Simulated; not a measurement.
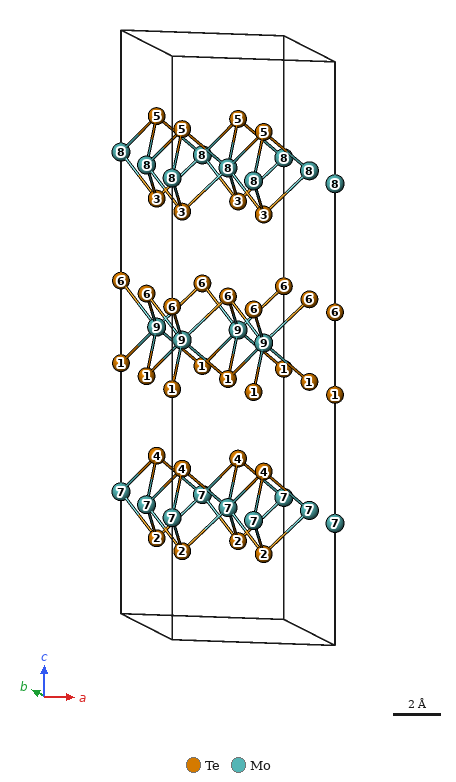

*The structure as given in the input (ball-and-stick view of the 2 × 2 repeat of the cell, with the vacuum cut short, seen slightly off an axis; atoms are numbered from 1 in the order of the input). An atom can appear more than once, as a periodic image.*

MoTe2: single-point calculation

The run: single-point calculation of MoTe2 (P-6m2, 9 atoms in the cell). Method and program: DFT r2SCAN, scalar-relativistic, plane waves, PAW, no spin polarisation.

The structure derives from a Materials Project entry. Figures and captions count atoms from 1; the log counts them from 0 in places.

What the program printed
```
Engine: dft, aarch64-unknown-linux-gnu
Pseudopotentials: kind: paw
Pseudopotential: Te, paw, valence charge 16, recommended cutoff 500 eV (meta_gga), Te.paw
Pseudopotential: Mo, paw, valence charge 14, recommended cutoff 500 eV (meta_gga), Mo.paw
Functional definition: r2SCAN
  parameter k0 = 0.174
  parameter k1 = 0.065
  parameter a1 = 4.9479
  exchange = r2scan_x(k0 = k0, k1 = k1, a1 = a1)
  correlation = r2scan_c
Crystal: 9 atoms, lattice volume = 347.628 Å³
Basis set: ecut = 500 eV, 8923 PW (Γ), exchange–correlation on 108×108×960 points (64 copies of the dense FFT grid, shifted against one another)
Bands: 83, of which v1, the nominal top of the filled ones, is band 69 counted from 1 (68 counted from 0)
Symmetry: 12 space group operations
Space group: P-6m2 (ITA 187), of the structure as read, at distance tolerance 7.0e-5 Å
k-points: 19 of 144 (time reversal used)
Non-local potential: Te, projectors of the file, l = 0: 2, l = 1: 2, l = 2: 2, l = 3: 2
Non-local potential: Mo, projectors of the file, l = 0: 3, l = 1: 2, l = 2: 2, l = 3: 1
PAW form: soft (Blöchl's): semilocal exchange-correlation on the pseudo side does not see the compensation charge
PAW frozen core: Te, regenerated for the run's functional (the file was generated under x = pbe(κ = 0.804, μ = 0.2195149727645171), c = pbe(β = 0.06672455060314922))
PAW frozen core: Mo, regenerated for the run's functional (the file was generated under x = pbe(κ = 0.804, μ = 0.2195149727645171), c = pbe(β = 0.06672455060314922))
PAW one-centre angular grid: Te, 590 points (default); XC on 160 Gauss nodes
PAW one-centre angular grid: Mo, 590 points (default); XC on 160 Gauss nodes
Initial density: superposition of atomic densities (neutral atoms: chi_scale 0, normalization atom), corrected by the library's trained network
Initial wavefunctions: pseudopotential atomic-orbital guess
Functional: x = r2scan, c = r2scan; τ floored in thin density (d = 2e-4 eV/Å³)
SCF iter   1: F=—  HF=-56874.312755 eV  |F-HF|=—  |Δ(HF+E_count)|=         —  Δρ=6.50e-3  dr2=3.11e-1  dr2_τ=5.76e-2  ethr=1.77e-3  ⟨swp⟩=8.8  Hψ=6488  notcnv=0  defer=5
preconditioner: auto → Resta (q_TF=auto, 2.339 Å⁻¹)  ε∞=4.8  [insulator: Δε(μ)=1.021 eV  Ē_g=7.488 eV  σ=0.050 eV  W_gap=1.00  n_scr=88 (ndim 8)  ℏωp=14.6 eV  f_vac=0.327  D(μ)=0.00/eV (n_scr^D=0)  ε∞_Penn≈4.8  vacuum switching on, ρ_ref=4.1e-3 e/Å³]
SCF iter   2: F=—  HF=-56874.392518 eV  |F-HF|=—  |Δ(HF+E_count)|=   7.98e-2  Δρ=4.15e-3  dr2=1.11e-1  dr2_τ=1.85e-2  ethr=2.25e-4  ⟨swp⟩=2.9  Hψ=2587  notcnv=0  defer=116
SCF iter   3: F=—  HF=-56874.387265 eV  |F-HF|=—  |Δ(HF+E_count)|=   5.25e-3  Δρ=2.26e-3  dr2=7.20e-3  dr2_τ=5.52e-4  ethr=8.08e-5  ⟨swp⟩=2.0  Hψ=1925  notcnv=0  defer=59
automatic band count: iteration 3 solves 80 bands in place of 83: the levels show a gap, and the empty bands left out lie too high to hold charge; the band table lists the bands solved (type scf.n_extra_bands for more)
SCF iter   4: F=—  HF=-56874.396940 eV  |F-HF|=—  |Δ(HF+E_count)|=   9.68e-3  Δρ=6.58e-4  dr2=6.17e-3  dr2_τ=2.35e-4  ethr=5.22e-6  ⟨swp⟩=3.1  Hψ=2493  notcnv=0  defer=59
SCF iter   5: F=—  HF=-56874.396621 eV  |F-HF|=—  |Δ(HF+E_count)|=   3.19e-4  Δρ=1.96e-4  dr2=2.09e-4  dr2_τ=8.90e-6  ethr=4.47e-6  ⟨swp⟩=2.0  Hψ=1741  notcnv=0  defer=59
SCF iter   6: F=—  HF=-56874.396654 eV  |F-HF|=—  |Δ(HF+E_count)|=   3.23e-5  Δρ=5.83e-5  dr2=1.64e-5  dr2_τ=1.44e-6  ethr=1.51e-7  ⟨swp⟩=2.3  Hψ=2148  notcnv=0  defer=59
SCF iter   7: F=—  HF=-56874.396788 eV  |F-HF|=—  |Δ(HF+E_count)|=   1.34e-4  Δρ=1.68e-5  dr2=1.51e-6  dr2_τ=6.14e-8  ethr=1.19e-8  ⟨swp⟩=2.1  Hψ=2029  notcnv=0  defer=59
SCF iter   8: F=—  HF=-56874.396790 eV  |F-HF|=—  |Δ(HF+E_count)|=   2.01e-6  Δρ=1.53e-5  dr2=2.48e-6  dr2_τ=1.66e-7  ethr=1.09e-9  ⟨swp⟩=2.8  Hψ=2213  notcnv=0  defer=59
SCF iter   9: F=-56874.396790 eV  HF=-56874.396790 eV  |F-HF|=2.24e-8  |Δ(HF+E_count)|=   1.06e-7  Δρ=3.45e-6  dr2=9.36e-8  dr2_τ=7.55e-9  ethr=7.25e-11  ⟨swp⟩=10.8  Hψ=7124  notcnv=0
SCF 1 converged in 9 iterations: F = -56874.396790 eV  dr2 = 9.36e-8
  greatest PAW one-centre occupation: 0.997 electrons in one spin orbital (limit 2), on the Te atom at site 0 (counted from 0), in its partial waves of l = 2
```

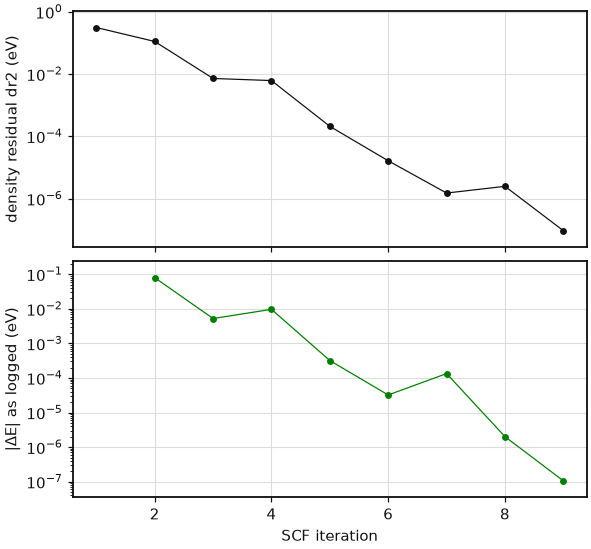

*Convergence of the self-consistent field: density residual dr2 and size of the energy change against the SCF iteration.*

The residual falls almost steadily, with no more than small rises.

```
SCF converged after 9 iterations
Free energy (F): -56874.396790 eV
Harris-Foulkes:  -56874.396790 eV  (|F-HF|=2.24e-8)
Internal energy: -56874.396790 eV  (E = F + TS)
E sigma→0 (E₀):  -56874.396790 eV
Fermi energy:    6.676466 eV
--- Per-component energies (eV) ---
  E_band       = -2667.936335
  E_kinetic    = 2405.527898
  E_local      = -97019.734839  (includes V_loc(G=0)·N_el)
  E_nonlocal   = -1430.486689
  E_hartree    = 48755.041459
  E_xc         = -1226.554546
  E_vxc        = -1438.346708  (∫ρ·V_xc dr)
  E_paw        = -37773.538515  (= ΣΔE_a)
  E_vpaw       = -2786.723881  (= ΣTr[D̂ρ^β])
  E_aug_tail   = -0.000231  (compensation charges beyond the density's cutoff)
  E_vtau       = 91.785750  (kinetic-family band-sum trace: ∫τ·v_τ [+ j·A + Jᵃ·Aᵃ] dr)
  E_ewald      = 29414.303152
  E_core_change = 1.045522  (= ΣΔE_core)
  E_smearing   = -0.000000  (= −TS)
  E_closure    = -0.000000  (closes the sum)
  Σ components = -56874.396790   (vs F -56874.396790, Δ=0.00e0)
--- Forces (eV/Å), atoms counted from 1 ---
  atom   1  Te    -0.00000000    -0.00000000    -0.00261113
  atom   2  Te     0.00000000     0.00000000    -0.00097722
  atom   3  Te     0.00000000     0.00000000    -0.00013375
  atom   4  Te     0.00000000     0.00000000     0.00013375
  atom   5  Te     0.00000000     0.00000000     0.00097722
  atom   6  Te    -0.00000000    -0.00000000     0.00261113
  atom   7  Mo    -0.00000000    -0.00000000     0.00038895
  atom   8  Mo    -0.00000000    -0.00000000    -0.00038895
  atom   9  Mo     0.00000000     0.00000000     0.00000000
  max |Σ_I F_I| component: 4.63e-18 eV/Å
--- Stress (GPa, compression-positive) ---
        0.001614      -0.000000       0.000000
       -0.000000       0.001614       0.000000
        0.000000       0.000000       0.008745
  P = ⅓ Tr σ = 0.0040 GPa (0.040 kbar)
--- Band table (eV; the first three rows and the last of 19) ---
  k-point 0: bands = ["-56.5626", "-56.5612", "-56.5612", "-31.3241", "-31.3241", "-31.3200", "-31.3200", "-31.3200", "-31.3200", "-31.3055", "-31.3055", "-31.3014", "-31.3014", "-31.3014", "-31.3014", "-31.2496", "-31.2496", "-31.2446", "-31.2446", "-31.2446", "-31.2446", "-31.2358", "-31.2358", "-31.2299", "-31.2299", "-31.2299", "-31.2299", "-31.2208", "-31.2154", "-31.2153", "-31.2099", "-31.2031", "-31.2031", "-29.9643", "-29.9628", "-29.9628", "-29.8449", "-29.8449", "-29.8432", "-29.8432", "-29.8432", "-29.8432", "-7.0587", "-7.0031", "-6.9483", "-6.0416", "-5.9451", "-5.8599", "0.6012", "0.8858", "1.1956", "3.7248", "4.2715", "4.2715", "4.2751", "4.2751", "4.2772", "4.2772", "4.3099", "4.9919", "5.0823", "5.0823", "5.0893", "5.0893", "5.0945", "5.0945", "5.5222", "5.9167", "6.1019", "9.2201", "9.2201", "9.2459", "9.2459", "9.2681", "9.2681", "9.5146", "9.5146", "9.5640", "9.5640", "9.6014"]
  k-point 1: bands = ["-56.5620", "-56.5606", "-56.5606", "-31.3230", "-31.3226", "-31.3189", "-31.3189", "-31.3185", "-31.3185", "-31.3072", "-31.3042", "-31.3031", "-31.3031", "-31.3001", "-31.3001", "-31.2503", "-31.2499", "-31.2453", "-31.2453", "-31.2450", "-31.2450", "-31.2381", "-31.2359", "-31.2322", "-31.2322", "-31.2301", "-31.2301", "-31.2202", "-31.2148", "-31.2148", "-31.2092", "-31.2023", "-31.2023", "-29.9587", "-29.9571", "-29.9571", "-29.8543", "-29.8526", "-29.8526", "-29.8464", "-29.8448", "-29.8448", "-6.9603", "-6.9050", "-6.8504", "-5.9728", "-5.8781", "-5.7946", "0.7072", "0.9896", "1.2984", "3.6202", "4.0490", "4.0616", "4.0626", "4.1207", "4.3493", "4.3541", "4.3573", "4.5175", "4.9486", "4.9569", "4.9634", "5.1024", "5.1582", "5.3875", "5.5411", "5.9269", "6.0436", "8.8881", "8.9011", "8.9168", "9.0531", "9.0772", "9.0961", "9.2704", "9.2784", "9.3521", "9.3525", "9.3925"]
  k-point 2: bands = ["-56.5604", "-56.5590", "-56.5590", "-31.3199", "-31.3183", "-31.3159", "-31.3159", "-31.3142", "-31.3142", "-31.3122", "-31.3080", "-31.3080", "-31.3005", "-31.2963", "-31.2963", "-31.2521", "-31.2508", "-31.2471", "-31.2471", "-31.2460", "-31.2460", "-31.2439", "-31.2379", "-31.2379", "-31.2362", "-31.2304", "-31.2304", "-31.2187", "-31.2133", "-31.2133", "-31.2070", "-31.2002", "-31.2002", "-29.9433", "-29.9418", "-29.9417", "-29.8799", "-29.8783", "-29.8783", "-29.8506", "-29.8490", "-29.8490", "-6.6745", "-6.6202", "-6.5666", "-5.7731", "-5.6838", "-5.6059", "1.0019", "1.2749", "1.5774", "3.3332", "3.4682", "3.4936", "3.4973", "3.6834", "3.9069", "4.5689", "4.5763", "4.5832", "4.6215", "4.6334", "4.6420", "4.9905", "5.1360", "5.4145", "5.4951", "5.7651", "5.7912", "8.1742", "8.2562", "8.3520", "8.4228", "8.5110", "8.5847", "8.7938", "8.8553", "8.9142", "9.4818", "9.5478"]
  k-point 18: bands = ["-56.5528", "-56.5514", "-56.5514", "-31.3349", "-31.3307", "-31.3307", "-31.3064", "-31.3020", "-31.3020", "-31.2940", "-31.2932", "-31.2899", "-31.2899", "-31.2891", "-31.2891", "-31.2727", "-31.2679", "-31.2679", "-31.2557", "-31.2509", "-31.2508", "-31.2415", "-31.2413", "-31.2358", "-31.2358", "-31.2357", "-31.2357", "-31.2157", "-31.2101", "-31.2101", "-31.1975", "-31.1909", "-31.1909", "-29.9641", "-29.9626", "-29.9626", "-29.9085", "-29.9068", "-29.9068", "-29.8724", "-29.8706", "-29.8706", "-4.6761", "-4.6709", "-4.6709", "-4.3976", "-4.3914", "-4.3914", "1.3735", "1.4174", "1.4596", "1.5210", "1.5321", "1.5371", "2.1074", "2.1719", "2.2260", "2.8016", "2.8143", "2.9650", "3.0075", "3.1544", "3.1731", "4.2496", "4.2609", "4.2789", "6.0483", "6.0940", "6.1371", "7.2173", "7.2187", "7.2197", "7.9180", "8.1534", "8.3828", "8.6991", "8.7149", "8.7308", "10.2186", "10.2599"]
```

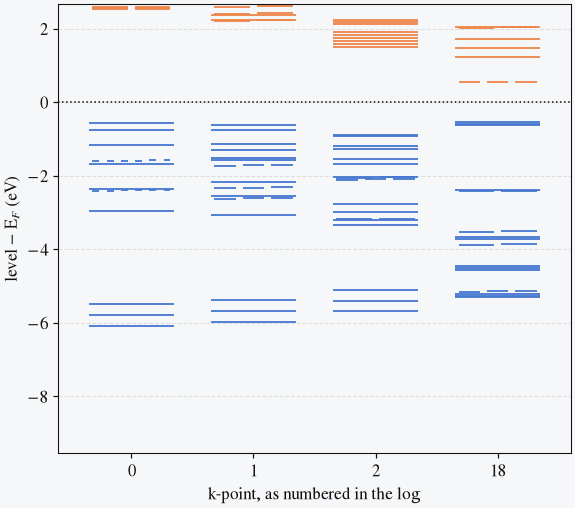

*Kohn–Sham levels near the Fermi level (dotted) at the few k-points that the log prints; levels within 0.02 eV of each other stand side by side.*

Among these points the highest filled and lowest empty levels are 1.08 eV apart, which is the gap on the mesh.

This output came from the following input.

Input
```yaml
crystal:
  lattice:
    - [3.5628807655, 0.0, 0.0]
    - [-1.7814403828, 3.0855452536, 0.0]
    - [0.0, 0.0, 31.6214331878]
  atoms:
    - { symbol: Te, position: [0.0, 0.0, 0.9434046267] }
    - { symbol: Te, position: [0.3333333333, 0.6666666667, 0.7105931552] }
    - { symbol: Te, position: [0.3333333333, 0.6666666667, 0.1762474449] }
    - { symbol: Te, position: [0.3333333333, 0.6666666667, 0.8237525551] }
    - { symbol: Te, position: [0.3333333333, 0.6666666667, 0.2894068448] }
    - { symbol: Te, position: [0.0, 0.0, 0.0565953733] }
    - { symbol: Mo, position: [0.0, 0.0, 0.7671377773] }
    - { symbol: Mo, position: [0.0, 0.0, 0.2328622227] }
    - { symbol: Mo, position: [0.3333333333, 0.6666666667, 0.0] }
basis:
  ecutwfc: 500
kpoints:
  mp_grid: { grid: [12, 12, 1] }
hamiltonian:
  xc: r2scan
scf:
  occupations: { method: gaussian, width: 0.05 }
output:
  forces: true
  stress: true
  eigenvalues: true
```

Launched with:
```bash
dft run input.yaml --threads 2 --pin off --max-ram 5120MiB --backend cpu --events-out ev --progress --plain --runs-dir out
```

Results in brief

| quantity | value |
| --- | --- |
| outcome | converged |
| space group (tolerance 0.01 Å) | P-6m2 (187) |
| electrons treated | 138 |
| free energy | −56874.3968 eV |
| Fermi energy | 6.676 eV |
| gap on the k-point mesh | 1.08 eV |
| pressure | 0.00 GPa |
| largest force (length of the vector) | 0.003 eV/Å |
| hardware | 2 threads of Arm Neoverse V2, 24 GiB of memory available, shared host |
| wall time | 56 s (CPU time 1.9 min) |
| peak memory | 1.4 GiB |
